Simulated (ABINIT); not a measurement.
# Band structure of RbBH₄

RbBH₄, cubic, space group F4̄3m (No. 216), a = 6.906 Å. These bands were taken from a PBEsol calculation by ABINIT (a plane-wave cutoff of 925 eV). Dots are the computed points. Zero is the top of the valence band.

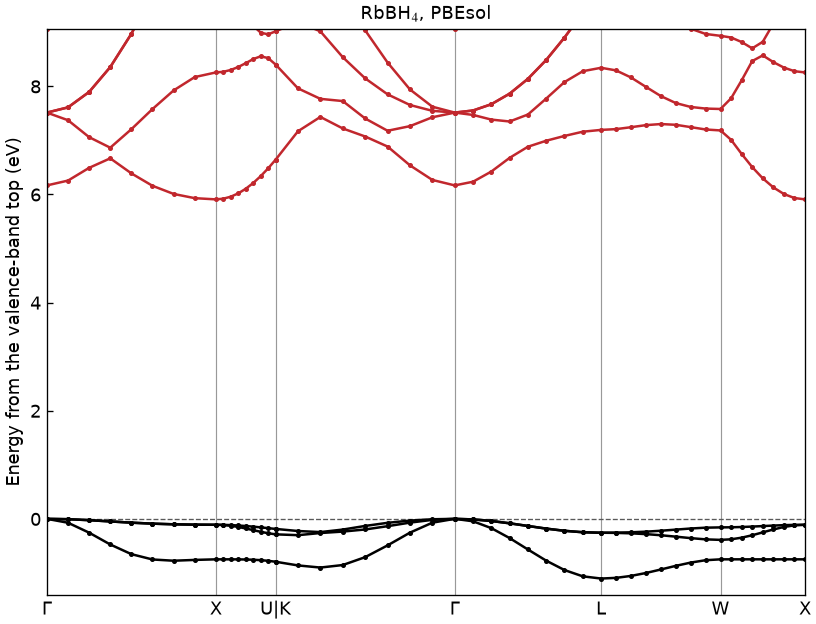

## Read from the plot

1. Where on the path does the valence band peak?
2. Where does the lowest empty state lie?
3. Is the gap on this path direct, and how large is it?

## Answers

1. At Γ.
2. At X.
3. Indirect, 5.91 eV; the smallest vertical gap is 6.02 eV.

Gaps from PBEsol tend to fall short of measured ones, often by a third or more. The run says nothing on whether this crystal structure is the stable one.

Measured cost of this study's runs, whether or not they are used above (ABINIT, PBEsol, RbBH4, 6 atoms, cutoff 34 Ha), all on 4 MPI ranks of Arm Neoverse V1, shared host:

| run | k-mesh | wall time |
| --- | --- | --- |
| SCF | 6×6×6 | 18 s |
| bands | – | 23 s |

Each time is that of one step. Some steps read the files of earlier runs, which need not all be listed here.
